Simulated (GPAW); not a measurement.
# RbBr (Fm-3m): changed settings of a GW run in GPAW

What do changed inputs do to GW on RbBr (Fm-3m)?

Program: GPAW 26.7.0. Level of theory: PBE and many-body steps on it, plane waves. Results are calculated unless marked as measured.

The database entry behind the starting cell differs from later determinations by our own check (about 0.5 % short), so it need not match the best structure at ambient conditions.

## 1. Set-up

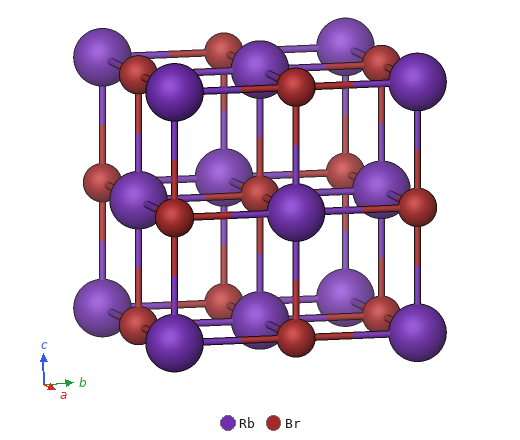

Start, viewed slightly off an axis; rubidium purple, bromine red. This picture shows the conventional cell, with its axes. Some periodic images of atoms are drawn too.

As a file:

```xyz
2
Lattice="0.0000 3.4270 3.4270 3.4270 0.0000 3.4270 3.4270 3.4270 0.0000" Properties=species:S:1:pos:R:3 pbc="T T T"
Rb    0.0000    0.0000    0.0000
Br    3.4270    3.4270    3.4270
```

The cell and positions come from the Crystallography Open Database and are kept as given unless a step says otherwise.

## 2. Base

This step: GPAW 26.7.0; G0W0 on PBE, plane waves, PAW.

G0W0 replaces the xc potential by the self-energy, built once from these orbitals. Only a window of levels is corrected, while the sums run over the empty bands that the input names.

Input file run.py:

```python
import json
import numpy as np
from gpaw.mpi import world
from gpaw.response.g0w0 import G0W0

gw = G0W0('full.gpw',
    filename='gw',
    kpts=[0],
    bands=(6, 10),
    ecut=80,
    nbands=130,
    integrate_gamma='WS',
    mpa={'npoles': 4, 'wrange': [0, 40], 'varpi': 20.0, 'eta0': 0.01, 'eta_rest': 1.0, 'alpha': 1})
gw.calculate()
res = {mode: {k: v for k, v in r.items() if k != 'sigma_eskwn'}
       for mode, r in gw.all_results.items()}

if world.rank == 0:
    with open('result.json', 'w') as f:
        json.dump(res, f, default=lambda x: x.tolist())
```

Run with:

```console
> mpirun -n 4 gpaw python run.py
```

Numbers of over 12 decimals in the logs are rounded to 6 here.

The log of the run:

```text
Using integrator: PointIntegrator
FrequencyGridDescriptor(from 0.000+0.010j to 40.000+20.000j eV, 8 points)
Nonperiodic BCs:  [False False False]
Using integrator: PointIntegrator
FrequencyGridDescriptor(from 0.000+0.010j to 40.000+20.000j eV, 8 points)
Nonperiodic BCs:  [False False False]
  ___  _ _ _
 |   || | | |
 | | || | | |
 |__ ||_____|
 |___|

BZ k-points: Symmetries present (total): 48

  [... matrices ...]
64 k-points: 4 x 4 x 4 Monkhorst-Pack grid + [1/8,1/8,1/8]
8 k-points in the irreducible part of the Brillouin zone
       k-points in crystal coordinates                weights
   0:     0.00000000    0.00000000    0.00000000          1/64
   1:     0.25000000    0.25000000    0.00000000          6/64
   2:     0.25000000    0.25000000    0.25000000          8/64
   3:     0.50000000    0.25000000   -0.25000000          6/64
   4:     0.50000000    0.25000000    0.25000000         12/64
   5:     0.50000000    0.50000000    0.00000000          3/64
   6:     0.50000000    0.50000000    0.25000000         24/64
   7:     0.50000000    0.50000000    0.50000000          4/64

Distributing spins, k-points and bands (1 x 1 x 4) over 4 processes
Number of blocks: 1

Quasi particle states:
k-points (IBZ indices): [0]
Band range: (6, 10)
  [... matrices ...]
Computational parameters:
Plane wave cut-off: 80 eV
Number of bands: 130
Coulomb cutoff: None
Broadening: 0.1 eV

fxc modes: GW
Kernel: RPA
Using multipole approximation:
  Number of poles: 4
  Energy range: Re(E[-1]) = 1.470 Hartree
  Imaginary range: Im(E[-1]) = 0.735 Hartree
  Imaginary shift: Im(E[1]) = 0.037 Hartree
  Imaginary Origin shift: Im(E[0])= 0.000 Hartree
Summing all q:

Calculating screened Coulomb potential
No Coulomb truncation
FrequencyGridDescriptor(from 0.000+0.010j to 40.000+20.000j eV, 8 points)
Removing empty qpoint cache files...

Calculating chi0 body with:
    Ground state adapter containing:
    Number of spins: 1
    Number of kpoints: 64
    Number of irreducible kpoints: 8
    Number of completely occupied states: 8
    Number of partially occupied states: 8
    Occupied states memory: 1.6875 M / cpu

    Linear response parametrization:
    q_c: [0.0, 0.0, 0.0]
    Number of frequency points: 8
    Planewave cutoff: 80.0
    Number of bands: 130
    Number of planewaves: 137
    Broadening (eta): 1e-06
    comm.size: 4
    kncomm.size: 4
    blockcomm.size: 1

    Memory estimate of potentially large arrays:
        chi0_wGG: 2.291138 M / cpu
Integrating chi0 body.

Symmetries of q_c:
    Direct symmetries (Uq -> q): 48
    Indirect symmetries (TUq -> q): 0
In total 48 allowed symmetries.

  [... matrices ...]
8 groups of equivalent kpoints. 87.5% reduction.

Integral kind: response function
Integrating chi0 head and wings.

Symmetries of q_c:
    Direct symmetries (Uq -> q): 48
    Indirect symmetries (TUq -> q): 0
In total 48 allowed symmetries.

  [... matrices ...]
8 groups of equivalent kpoints. 87.5% reduction.

Integral kind: response function wings

Calculating chi0 body with:
    Ground state adapter containing:
    Number of spins: 1
    Number of kpoints: 64
    Number of irreducible kpoints: 8
    Number of completely occupied states: 8
    Number of partially occupied states: 8
    Occupied states memory: 1.6875 M / cpu

    Linear response parametrization:
[... the further q-points ...]

Results:
f:      Occupation numbers
eps:     KS-eigenvalues [eV]
vxc:     KS vxc [eV]
exx:     Exact exchange [eV]
sigma:   Self-energies [eV]
dsigma:  Self-energy derivatives
Z:       Renormalization factors
qp:      QP-energies [eV]

k-point 0 (0): (0.000, 0.000, 0.000)                GW
band       f     eps     vxc     exx   sigma  dsigma       Z      qp
                                                                   GW
   6   1.000  -0.082 -15.451 -19.335   1.796  -0.238   0.808  -1.770
   7   1.000  -0.082 -15.451 -19.335   1.796  -0.238   0.808  -1.770
   8   0.000   4.286  -7.670  -4.190  -2.761  -0.154   0.866   4.908
   9   0.000   7.203  -7.950  -3.803  -2.874  -0.164   0.859   8.296
```

Wall time 36 s (4 MPI ranks of Arm Neoverse V1, shared host); peak memory 1.1 GiB.

Numbers from this step:

```
G0W0 gap on the points computed              : 6.678 eV
least direct G0W0 gap on the computed points : 6.678 eV
Z at the valence top                         : 0.8078
Z at the conduction bottom                   : 0.8664
starting gap on the mesh                     : 4.368 eV
k of the valence top                         : 0, 0, 0
k of the conduction bottom                   : 0, 0, 0
```

The gap on the mesh goes from 4.37 eV to 6.68 eV, a correction of +2.31 eV.

## 3. Number of poles

Changes to run.py since step 2:

```diff
@@ -12,3 +12,3 @@
     integrate_gamma='WS',
-    mpa={'npoles': 4, 'wrange': [0, 40], 'varpi': 20.0, 'eta0': 0.01, 'eta_rest': 1.0, 'alpha': 1})
+    mpa={'npoles': 6, 'wrange': [0, 60], 'varpi': 20.0, 'eta0': 0.01, 'eta_rest': 1.0, 'alpha': 1})
 gw.calculate()
```

Run with:

```console
> mpirun -n 4 gpaw python run.py
```

The log of the run:

```text
Using integrator: PointIntegrator
FrequencyGridDescriptor(from 0.000+0.010j to 60.000+20.000j eV, 12 points)
Nonperiodic BCs:  [False False False]
Using integrator: PointIntegrator
FrequencyGridDescriptor(from 0.000+0.010j to 60.000+20.000j eV, 12 points)
Nonperiodic BCs:  [False False False]
  ___  _ _ _
 |   || | | |
 | | || | | |
 |__ ||_____|
 |___|

BZ k-points: Symmetries present (total): 48

  [... matrices ...]
64 k-points: 4 x 4 x 4 Monkhorst-Pack grid + [1/8,1/8,1/8]
8 k-points in the irreducible part of the Brillouin zone
       k-points in crystal coordinates                weights
   0:     0.00000000    0.00000000    0.00000000          1/64
   1:     0.25000000    0.25000000    0.00000000          6/64
   2:     0.25000000    0.25000000    0.25000000          8/64
[...]
6:     0.50000000    0.50000000    0.25000000         24/64
   7:     0.50000000    0.50000000    0.50000000          4/64

Distributing spins, k-points and bands (1 x 1 x 4) over 4 processes
Number of blocks: 1

Quasi particle states:
k-points (IBZ indices): [0]
Band range: (6, 10)
  [... matrices ...]
Computational parameters:
Plane wave cut-off: 80 eV
Number of bands: 130
Coulomb cutoff: None
Broadening: 0.1 eV

fxc modes: GW
Kernel: RPA
Using multipole approximation:
  Number of poles: 6
  Energy range: Re(E[-1]) = 2.205 Hartree
  Imaginary range: Im(E[-1]) = 0.735 Hartree
  Imaginary shift: Im(E[1]) = 0.037 Hartree
  Imaginary Origin shift: Im(E[0])= 0.000 Hartree
Summing all q:

Calculating screened Coulomb potential
No Coulomb truncation
FrequencyGridDescriptor(from 0.000+0.010j to 60.000+20.000j eV, 12 points)
Removing empty qpoint cache files...

Calculating chi0 body with:
    Ground state adapter containing:
    Number of spins: 1
    Number of kpoints: 64
    Number of irreducible kpoints: 8
    Number of completely occupied states: 8
    Number of partially occupied states: 8
    Occupied states memory: 1.6875 M / cpu

    Linear response parametrization:
    q_c: [0.0, 0.0, 0.0]
    Number of frequency points: 12
    Planewave cutoff: 80.0
    Number of bands: 130
    Number of planewaves: 137
    Broadening (eta): 1e-06
    comm.size: 4
    kncomm.size: 4
    blockcomm.size: 1

    Memory estimate of potentially large arrays:
        chi0_wGG: 3.436707 M / cpu
Integrating chi0 body.

Symmetries of q_c:
    Direct symmetries (Uq -> q): 48
    Indirect symmetries (TUq -> q): 0
In total 48 allowed symmetries.

  [... matrices ...]
8 groups of equivalent kpoints. 87.5% reduction.

Integral kind: response function
Integrating chi0 head and wings.

Symmetries of q_c:
    Direct symmetries (Uq -> q): 48
    Indirect symmetries (TUq -> q): 0
In total 48 allowed symmetries.

  [... matrices ...]
8 groups of equivalent kpoints. 87.5% reduction.

Integral kind: response function wings

Calculating chi0 body with:
    Ground state adapter containing:
    Number of spins: 1
    Number of kpoints: 64
    Number of irreducible kpoints: 8
    Number of completely occupied states: 8
    Number of partially occupied states: 8
    Occupied states memory: 1.6875 M / cpu

    Linear response parametrization:
[... the further q-points ...]

Results:
f:      Occupation numbers
eps:     KS-eigenvalues [eV]
vxc:     KS vxc [eV]
exx:     Exact exchange [eV]
sigma:   Self-energies [eV]
dsigma:  Self-energy derivatives
Z:       Renormalization factors
qp:      QP-energies [eV]

k-point 0 (0): (0.000, 0.000, 0.000)                GW
band       f     eps     vxc     exx   sigma  dsigma       Z      qp
                                                                   GW
   6   1.000  -0.082 -15.451 -19.335   1.800  -0.242   0.805  -1.761
   7   1.000  -0.082 -15.451 -19.335   1.800  -0.242   0.805  -1.761
   8   0.000   4.286  -7.670  -4.190  -2.760  -0.159   0.863   4.907
   9   0.000   7.203  -7.950  -3.803  -2.867  -0.170   0.855   8.296
```

The job ended after 45 s (4 MPI ranks; peak memory 1.2 GiB).

This step gave:

| Item | Value |
| --- | --- |
| G0W0 gap on the points computed | 6.667 eV |
| least direct G0W0 gap on the computed points | 6.667 eV |
| Z at the valence top | 0.8049 |
| Z at the conduction bottom | 0.8628 |
| starting gap on the mesh | 4.368 eV |
| k of the valence top | 0, 0, 0 |
| k of the conduction bottom | 0, 0, 0 |

Against G0W0 in GPAW (4×4×4 mesh, 130 bands, screening to 80 eV, multipole), the gap moves by −0.011 eV.

## 4. The runs together

Times are wall times on 4 MPI ranks of Arm Neoverse V1, shared host, good to a factor of about two.

```csv
run,mesh,bands,screening cutoff (eV),DFT gap (eV),gap on the mesh (eV),direct (eV),time
base,4×4×4,130,80,4.368,6.678,6.678,36 s
number of poles,4×4×4,130,80,4.368,6.667,6.667,45 s
```

## 5. What came out

```yaml
base: 6.678 eV
number_of_poles: 6.667 eV
known_limits: not at the basis limit; no spin-orbit coupling
```

**Reading.** Number of poles: −0.011 eV against base. Bands and cutoff are finite, so the gap is not at the basis limit. The miss can reach some tenths of an eV and take either sign; the mesh is an error of its own. These stock PAW sets were not made for GW; the filled d or f shell of Br lies in the frozen core, which bears on start and correction. In the G0W0 runs levels were corrected at 1 k point alone, so a gap called «on the mesh» is the least over those, and an edge elsewhere would be missed. The many-body steps are scalar-relativistic: spin-orbit coupling is not in them.

[Paths, hosts, dates, memory and timing lines, banners, echoed tables and standing remarks are left out of the program output.]

[Logs are printed without paths, hosts, clocks, repeated set-up lines and the standing remarks that a program may print on its own settings, such as how far it seeks lower states.]

[Runs of the session that timed out or met a known fault of the program may be left out.]

[Hosts, paths, dates, database ids (printed as entryN), source tags and the programs' standing remarks are cut or masked in the printed files.]
